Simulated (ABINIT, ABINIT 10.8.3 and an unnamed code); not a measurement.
# NaAsF6 (R-3): one GW calculation in two programs

Aim: repeat a many-body step on NaAsF6 (R-3) in a second program.

Method: PBEsol and many-body steps on it, plane waves, in ABINIT 10.8.3 and the unnamed code.

## 1. Starting point

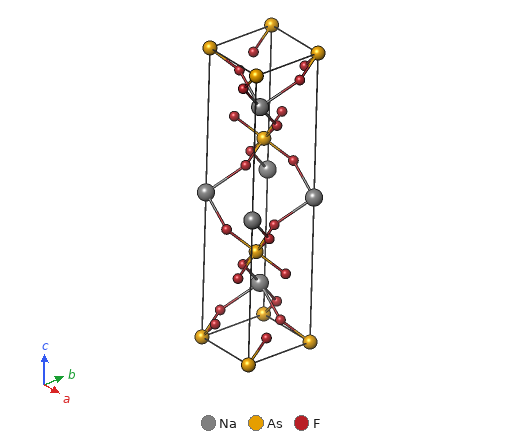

The cell as given, slightly off an axis (sodium grey, arsenic orange, fluorine red). This picture shows the conventional cell, with its axes. Some periodic images of atoms are drawn too.

The cell and positions are those that the Materials Project relaxed with its own functionals (PBE, PBE+U or r2SCAN), kept fixed.

## 2. Empty states on the mesh, 2×2×2 mesh, 229 bands

This step: ABINIT 10.8.3; DFT, PBEsol, plane waves, norm-conserving pseudopotentials.

The sums over transitions need many empty states on a uniform mesh; this step solves for them.

The input, run.abi:

```
acell 3*1.0 Angstrom
rprim 
  2.548317025914 1.471271520892 4.707294566700
  -2.548317025914 1.471271520892 4.707294566700
  0.000000000000 -2.942543041784 4.707294566700
ntypat 3
znucl 11 33 9
natom 8
typat 1 2 3 3 3 3 3 3
xred 
  0.500000000000 0.500000000000 0.500000000000
  -0.000000000000 0.000000000000 0.000000000000
  0.348130510000 0.076071740000 0.790012280000
  0.790012280000 0.348130510000 0.076071740000
  0.076071740000 0.790012280000 0.348130510000
  0.651869490000 0.923928260000 0.209987720000
  0.209987720000 0.651869490000 0.923928260000
  0.923928260000 0.209987720000 0.651869490000
pp_dirpath "pseudos"
pseudos "Na.upf, As.upf, F.upf"
ecut 44
ngkpt 2 2 2
nshiftk 1
shiftk 0 0 0
kptopt 1
chksymbreak 0
iscf -2
irdden 1
istwfk *1
nband 229
nbdbuf 20
tolwfr 1e-09
nstep 60
prtvol 0
indata_prefix "in"
outdata_prefix "out"
tmpdata_prefix "tmp"
```

Command:

```
OMP_NUM_THREADS=1 mpirun -n 4 abinit run.abi > log
```

Numbers of over 12 decimals in the logs are rounded to 6 here.

What it wrote:

```text
.Version 10.8.3 of ABINIT. v10.8.2 released Aug 2026.

 Symmetries : space group R-3 (#148); Bravais hR (rhombohedral)
[... echo of the input left out ...]
== DATASET  1 ==================================================================
-   mpi_nproc: 4, omp_nthreads: 1 (-1 if OMP is not activated)

--- !DatasetInfo
iteration_state: {dtset: 1, }
dimensions: {natom: 8, nkpt: 4, mband: 229, nsppol: 1, nspinor: 1, nspden: 1, mpw: 9990, }
cutoff_energies: {ecut:  44.0, pawecutdg:  -1.0, }
[...]
2.86009    2.89151    2.89151    2.91401    2.92712    2.92712    2.94215    2.96663
   2.96663    2.97406    2.98631    3.00365    3.00365    3.01967    3.03106    3.03106
   3.10097    3.10107    3.11547    3.11579    3.13185
 prteigrs : prtvol=0 or 1, do not print more k-points.

== END DATASET(S) ==============================================================
================================================================================

 -outvars: echo values of variables after computation  --------
            nband         229
             nkpt           4
          spgroup         148
 [... the other variables as echoed above ...]

 Calculation completed.
```

Wall time 95 s (4 MPI ranks of Arm Neoverse V1, shared host); peak memory 0.52 GiB.

Numbers from this step:

```
gap                                                           : 5.618 eV
k of the valence top                                          : 0.5, 0.5, 0
k of the conduction bottom                                    : 0, 0, 0
least direct gap                                              : 5.695 eV
k points computed                                             : 4
lowest point of the top converged band, above the valence top : 79.4621 eV
```

On this mesh the gap is 5.618 eV.

The density comes from a self-consistent run that is not shown.

## 3. Screening, 2×2×2 mesh, 107 bands, screening to 114.3 eV

The RPA dielectric matrix is built and inverted for each q.

This step: RPA screening on PBEsol, plane waves, norm-conserving pseudopotentials.

run.abi: that of step 2 with these lines changed.

```diff
@@ -26,10 +26,11 @@
 chksymbreak 0
-iscf -2
-irdden 1
 istwfk *1
-nband 229
-nbdbuf 20
-tolwfr 1e-09
-nstep 60
-prtvol 0
+occopt 1
+irdwfk 1
+optdriver 3
+nband 107
+ecuteps 4.2
+inclvkb 2
+awtr 1
+symchi 1
 indata_prefix "in"
```

What it wrote:

```text
.Version 10.8.3 of ABINIT. v10.8.2 released Aug 2026.

 Symmetries : space group R-3 (#148); Bravais hR (rhombohedral)
[... echo of the input left out ...]
== DATASET  1 ==================================================================
-   mpi_nproc: 4, omp_nthreads: 1 (-1 if OMP is not activated)

--- !DatasetInfo
iteration_state: {dtset: 1, }
dimensions: {natom: 8, nkpt: 4, mband: 107, nsppol: 1, nspinor: 1, nspden: 1, mpw: 9990, }
cutoff_energies: {ecut:  44.0, pawecutdg:  -1.0, }
electrons: {nelect:   7.40000000E+01, charge:   0.00000000E+00, occopt:   1.00000000E+00, tsmear:   1.00000000E-02, }

 SCREENING: Calculation of the susceptibility and dielectric matrices

 Based on a program developped by R.W. Godby, V. Olevano, G. Onida, and L. Reining.
 Incorporated in ABINIT by V. Olevano, G.-M. Rignanese, and M. Torrent.
.Using double precision arithmetic ; gwpc =  8

[... cell and pseudopotentials left out ...]
--------------------------------------------------------------------------------

 ==== K-mesh for the wavefunctions ====
 Number of points in the irreducible wedge :     4
[... list of points left out ...]
 Together with  6 symmetry operations and time-reversal symmetry
 yields     8 points in the full Brillouin Zone.

 ==== Q-mesh for the screening function ====
 Number of points in the irreducible wedge :     4
[... list of points left out ...]
 Together with  6 symmetry operations and time-reversal symmetry
 yields     8 points in the full Brillouin Zone.

 setmesh: FFT mesh size selected  =    45x   45x   45
          total number of points  =        91125

 vcoul_init : cutoff-mode = AUXILIARY_FUNCTION
 q-points for optical limit:   1
     1)      0.000010    0.000020    0.000030

- screening: taking advantage of time-reversal symmetry
- Maximum band index for partially occupied states nbvw = 37
- Remaining bands to be divided among processors   nbcw = 70
- Number of bands treated by each node ~17

 Number of electrons calculated from density =   74.0000; Expected =   74.0000
 average of density, n =  0.103554
 r_s =    1.3210
 omega_plasma =   31.0412 [eV]

 calculating chi0 at frequencies [eV] :
  1    0.000000E+00    0.000000E+00
  2    0.000000E+00    3.104121E+01

--------------------------------------------------------------------------------
  q-point number  1        q = ( 0.000000, 0.000000, 0.000000) [r.l.u.]
--------------------------------------------------------------------------------
[... chi0 elements left out ...]
 For q-point:  0.000010 0.000020 0.000030
  dielectric constant =   1.8585
  dielectric constant without local fields =   2.0644

  Average fulfillment of the sum rule on Im[epsilon] for q-point    1 :     27.33  [%]
[... wings left out ...]
  q-point number  2        q = ( 0.500000, 0.000000, 0.000000) [r.l.u.]
--------------------------------------------------------------------------------
[... chi0 elements left out ...]
  Average fulfillment of the sum rule on Im[epsilon] for q-point    2 :     31.74  [%]

 [... 2 further q-points ...]
```

The job ended after 46 s (4 MPI ranks; peak memory 2 GiB; 3.1 min of CPU time).

This step gave:

```
ε∞ with local fields, on this mesh, along the program's q direction : 1.859
the same without local fields                                       : 2.064
plasma frequency                                                    : 31.04 eV
plane waves in the screening matrix                                 : 297
```

Local fields lower ε∞ by 10 %. On a Γ-centred mesh this coarse the value itself is usually too large, while a short band sum pulls it down.

## 4. ABINIT, norm-conserving, Godby-Needs plasmon pole

The self-energy is evaluated for the states that the input lists, and the levels follow from it, in one-shot runs by the linearised quasiparticle equation.

This step: G0W0 on PBEsol, plane waves, norm-conserving pseudopotentials.

run.abi: that of step 3 with these lines changed.

```diff
@@ -29,8 +29,17 @@
 irdwfk 1
-optdriver 3
+optdriver 4
 nband 107
+gwcalctyp 0
+ecutsigx 44
+symsigma 1
+nkptgw 2
+kptgw 
+  0.5000000000 0.5000000000 0.0000000000
+  0.0000000000 0.0000000000 0.0000000000
+bdgw 
+  36 39
+  36 39
 ecuteps 4.2
-inclvkb 2
-awtr 1
-symchi 1
+irdscr 1
+ppmodel 1
 indata_prefix "in"
```

What it wrote:

```text
.Version 10.8.3 of ABINIT. v10.8.2 released Aug 2026.

 Symmetries : space group R-3 (#148); Bravais hR (rhombohedral)
[... echo of the input left out ...]
== DATASET  1 ==================================================================
-   mpi_nproc: 4, omp_nthreads: 1 (-1 if OMP is not activated)

--- !DatasetInfo
iteration_state: {dtset: 1, }
dimensions: {natom: 8, nkpt: 4, mband: 107, nsppol: 1, nspinor: 1, nspden: 1, mpw: 9990, }
cutoff_energies: {ecut:  44.0, pawecutdg:  -1.0, }
electrons: {nelect:   7.40000000E+01, charge:   0.00000000E+00, occopt:   1.00000000E+00, tsmear:   1.00000000E-02, }

 SIGMA: Calculation of the GW corrections

 Based on a program developped by R.W. Godby, V. Olevano, G. Onida, and L. Reining.
 Incorporated in ABINIT by V. Olevano, G.-M. Rignanese, and M. Torrent.
.Using double precision arithmetic ; gwpc =  8

[... cell and pseudopotentials left out ...]
--------------------------------------------------------------------------------

 ==== K-mesh for the wavefunctions ====
 Number of points in the irreducible wedge :     4
[... list of points left out ...]
 Together with  6 symmetry operations and time-reversal symmetry
 yields     8 points in the full Brillouin Zone.

 ==== Q-mesh for screening function ====
 Number of points in the irreducible wedge :     4
[... list of points left out ...]
 Together with  6 symmetry operations and time-reversal symmetry
 yields     8 points in the full Brillouin Zone.

 vcoul_init : cutoff-mode = AUXILIARY_FUNCTION
 q-points for optical limit:   1
     1)      0.000010    0.000020    0.000030
 setmesh: FFT mesh size selected  =    64x   64x   64
          total number of points  =       262144

 Number of electrons calculated from density =   74.0000; Expected =   74.0000
 average of density, n =  0.103554
 r_s =    1.3210
 omega_plasma =   31.0412 [eV]

 === KS Band Gaps ===
  >>>> For spin  1
   Minimum direct gap =   5.6949 [eV], located at k-point      :   0.0000  0.0000  0.0000
   Fundamental gap    =   5.6173 [eV], Top of valence bands at :   0.5000  0.5000  0.0000
                                       Bottom of conduction at :   0.0000  0.0000  0.0000
 SIGMA fundamental parameters:
 PLASMON POLE MODEL  1
 number of plane-waves for SigmaX                 9975
 number of plane-waves for SigmaC and W            297
 number of plane-waves for wavefunctions          9975
 number of bands                                   107
 number of independent spin polarizations            1
 number of spinorial components                      1
 number of k-points in IBZ                           4
 number of q-points in IBZ                           4
 number of symmetry operations                       6
 number of k-points in BZ                            8
 number of q-points in BZ                            8
 number of frequencies for dSigma/dE                 9
 frequency step for dSigma/dE [eV]                0.25
 number of omega for Sigma on real axis              0
 max omega for Sigma on real axis  [eV]           0.00
 zcut for avoiding poles [eV]                     0.10

 EPSILON^-1 parameters (SCR file):
 dimension of the eps^-1 matrix on file            297
 dimension of the eps^-1 matrix used               297
 number of plane-waves for wavefunctions          9975
 number of bands                                   107
 number of q-points in IBZ                           4
 number of frequencies                               2
 number of real frequencies                          1
 number of imag frequencies                          1

 matrix elements of self-energy operator (all in [eV])

 Perturbative Calculation

--- !SelfEnergy_ee
iteration_state: {dtset: 1, }
kpoint     : [   0.500,    0.500,    0.000, ]
spin       : 1
KS_gap     :    6.517
QP_gap     :   12.172
Delta_QP_KS:    5.655
data: !SigmaeeData |
     Band     E0 <VxcDFT>   SigX SigC(E0)      Z dSigC/dE  Sig(E)    E-E0       E
       36  -2.343 -22.815 -30.381   5.094   0.828  -0.207 -24.863  -2.047  -4.390
       37  -2.248 -22.989 -30.547   5.113   0.828  -0.207 -25.014  -2.025  -4.273
       38   4.269 -22.054 -16.478  -1.380   0.865  -0.156 -18.424   3.630   7.899
       39   8.846 -13.502  -8.308  -2.203   0.891  -0.122 -10.837   2.665  11.511

--- !SelfEnergy_ee
iteration_state: {dtset: 1, }
kpoint     : [   0.000,    0.000,    0.000, ]
spin       : 1
KS_gap     :    5.695
QP_gap     :   10.745
Delta_QP_KS:    5.050
data: !SigmaeeData |
     Band     E0 <VxcDFT>   SigX SigC(E0)      Z dSigC/dE  Sig(E)    E-E0       E
       36  -2.326 -22.885 -30.466   5.114   0.828  -0.208 -24.928  -2.043  -4.369
       37  -2.326 -22.885 -30.466   5.114   0.828  -0.208 -24.928  -2.043  -4.369
       38   3.369 -18.476 -13.487  -1.569   0.879  -0.137 -15.470   3.006   6.375
       39   8.269 -12.569  -7.560  -2.197   0.898  -0.113 -10.043   2.526  10.795

== END DATASET(S) ==============================================================
================================================================================

 -outvars: echo values of variables after computation  --------
           etotal      0.0000000000E+00
            nband         107
             nkpt           4
          spgroup         148
 [... the other variables as echoed above ...]

 Calculation completed.
```

Wall time 12 s (4 MPI ranks); peak memory 1.1 GiB.

This step gave:

```yaml
g0w0_gap_on_the_points_computed: 10.65 eV
starting_gap_on_the_mesh: 5.618 eV
k_of_the_valence_top: 0.5, 0.5, 0
k_of_the_conduction_bottom: 0, 0, 0
z_at_the_valence_top: 0.828
z_at_the_conduction_bottom: 0.879
least_direct_g0w0_gap_on_the_computed_points: 10.74 eV
```

The gap on the mesh goes from 5.62 eV to 10.65 eV, a correction of +5.03 eV.

## 5. Screening, 2×2×2 mesh, 107 bands, screening to 114.3 eV

This step: RPA screening on PBEsol, plane waves, norm-conserving pseudopotentials.

run.abi: that of step 4 with these lines changed.

```diff
@@ -29,17 +29,14 @@
 irdwfk 1
-optdriver 4
+optdriver 3
 nband 107
-gwcalctyp 0
-ecutsigx 44
-symsigma 1
-nkptgw 2
-kptgw 
-  0.5000000000 0.5000000000 0.0000000000
-  0.0000000000 0.0000000000 0.0000000000
-bdgw 
-  36 39
-  36 39
 ecuteps 4.2
-irdscr 1
-ppmodel 1
+inclvkb 2
+awtr 1
+symchi 1
+gwcalctyp 2
+nfreqre 16
+freqremax 40 eV
+nfreqim 8
+spmeth 1
+nomegasf 120
 indata_prefix "in"
```

What it wrote:

```text
.Version 10.8.3 of ABINIT. v10.8.2 released Aug 2026.

 Symmetries : space group R-3 (#148); Bravais hR (rhombohedral)
[... echo of the input left out ...]
== DATASET  1 ==================================================================
-   mpi_nproc: 4, omp_nthreads: 1 (-1 if OMP is not activated)

--- !DatasetInfo
iteration_state: {dtset: 1, }
dimensions: {natom: 8, nkpt: 4, mband: 107, nsppol: 1, nspinor: 1, nspden: 1, mpw: 9990, }
cutoff_energies: {ecut:  44.0, pawecutdg:  -1.0, }
electrons: {nelect:   7.40000000E+01, charge:   0.00000000E+00, occopt:   1.00000000E+00, tsmear:   1.00000000E-02, }

 SCREENING: Calculation of the susceptibility and dielectric matrices

 Based on a program developped by R.W. Godby, V. Olevano, G. Onida, and L. Reining.
 Incorporated in ABINIT by V. Olevano, G.-M. Rignanese, and M. Torrent.
.Using double precision arithmetic ; gwpc =  8

[... cell and pseudopotentials left out ...]
--------------------------------------------------------------------------------

 ==== K-mesh for the wavefunctions ====
 Number of points in the irreducible wedge :     4
[... list of points left out ...]
 Together with  6 symmetry operations and time-reversal symmetry
 yields     8 points in the full Brillouin Zone.

 ==== Q-mesh for the screening function ====
 Number of points in the irreducible wedge :     4
[... list of points left out ...]
 Together with  6 symmetry operations and time-reversal symmetry
 yields     8 points in the full Brillouin Zone.

 setmesh: FFT mesh size selected  =    45x   45x   45
          total number of points  =        91125

 vcoul_init : cutoff-mode = AUXILIARY_FUNCTION
 q-points for optical limit:   1
     1)      0.000010    0.000020    0.000030

- screening: taking advantage of time-reversal symmetry
- Maximum band index for partially occupied states nbvw = 37
- Remaining bands to be divided among processors   nbcw = 70
- Number of bands treated by each node ~17

 Number of electrons calculated from density =   74.0000; Expected =   74.0000
 average of density, n =  0.103554
 r_s =    1.3210
 omega_plasma =   31.0412 [eV]

 calculating chi0 at frequencies [eV] :
  1    0.000000E+00    0.000000E+00
  2    2.666667E+00    0.000000E+00
  3    5.333333E+00    0.000000E+00
[...]
23    0.000000E+00    7.905657E+01
 24    0.000000E+00    1.113125E+02

--------------------------------------------------------------------------------
  q-point number  1        q = ( 0.000000, 0.000000, 0.000000) [r.l.u.]
--------------------------------------------------------------------------------
[... chi0 elements left out ...]
  [... further frequencies ...]

 No. of calculated frequencies >  15, stop printing
 For q-point:  0.000010 0.000020 0.000030
  dielectric constant =   1.8649
  dielectric constant without local fields =   2.0740

  Average fulfillment of the sum rule on Im[epsilon] for q-point    1 :     27.34  [%]
[... wings left out ...]
  q-point number  2        q = ( 0.500000, 0.000000, 0.000000) [r.l.u.]
--------------------------------------------------------------------------------
[... chi0 elements left out ...]
  [... further frequencies ...]

 No. of calculated frequencies >  15, stop printing
  Average fulfillment of the sum rule on Im[epsilon] for q-point    2 :     31.75  [%]

 [... 2 further q-points ...]
```

It took 53 s on 4 MPI ranks; peak memory 2.7 GiB; 3.5 min of CPU time.

This step gave:

```yaml
eps_infinity_with_local_fields_on_this_mesh_along_the_program_s_q_direction: 1.865
the_same_without_local_fields: 2.074
plasma_frequency: 31.04 eV
plane_waves_in_the_screening_matrix: 297
```

(Part 1 of 3 ends here.)

[Paths, hosts, dates, memory and timing lines, banners, echoed tables and standing remarks are left out of the program output.]

[Logs are printed without paths, hosts, clocks, repeated set-up lines and the standing remarks that a program may print on its own settings, such as how far it seeks lower states.]

[Runs of the session that timed out or met a known fault of the program may be left out.]

[Hosts, paths, dates, database ids (printed as entryN), source tags and the programs' standing remarks are cut or masked in the printed files.]

[G0W0 gaps are taken among the corrected bands and points alone; a level outside them can change the order at an edge.]

[Where the unnamed code stands beside ABINIT at settings called matched, ABINIT's density can come from a denser mesh and the files from another edition; pairs whose starting gaps differed by over 0.03 eV were left out, so agreement reads better than it is.]
